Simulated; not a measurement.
# Band structure of SrTiO₃ by LDA, PBEsol and r²SCAN

Tausonite (SrTiO₃), cubic, space group Pm3̄m (No. 221); a = 3.905 Å. The same cell and path were run with LDA, PBEsol and r²SCAN. Each set has its zero at its own valence-band top.

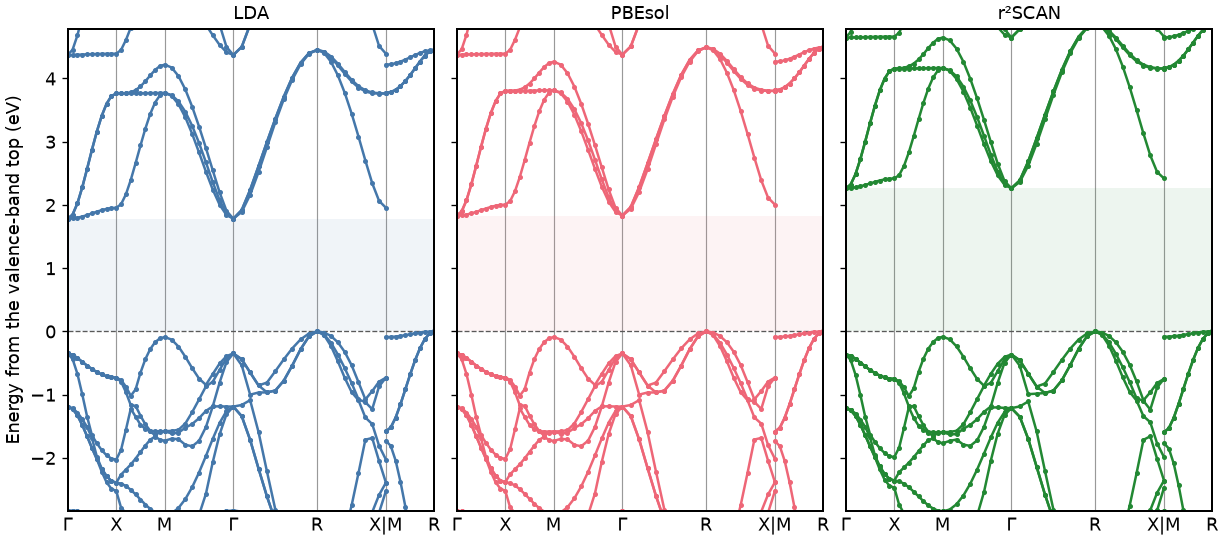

```
functional  gap on the path (eV)  smallest vertical gap (eV)  valence top  conduction bottom
       LDA                  1.78                        2.13            R                  Γ
    PBEsol                  1.83                        2.18            R                  Γ
    r²SCAN                  2.26                        2.63            R                  Γ
```

r²SCAN gives the widest gap on this path, 2.26 eV, and LDA the narrowest, 1.78 eV: 0.48 eV apart. Both band edges stay at the same points.

Values given without a source come from calculations.

Wall times of the underlying runs (SCF, optical response and bands, SrTiO3, 5 atoms, k-mesh 6×6×6, dense mesh 8×8×8), all on 4 threads of Arm Neoverse N1, shared host:

| level | cutoff | wall time |
| --- | --- | --- |
| PBEsol | 420 eV | 28 s |
| LDA | 420 eV | 28 s |
| r2SCAN | 500 eV | 42 s |
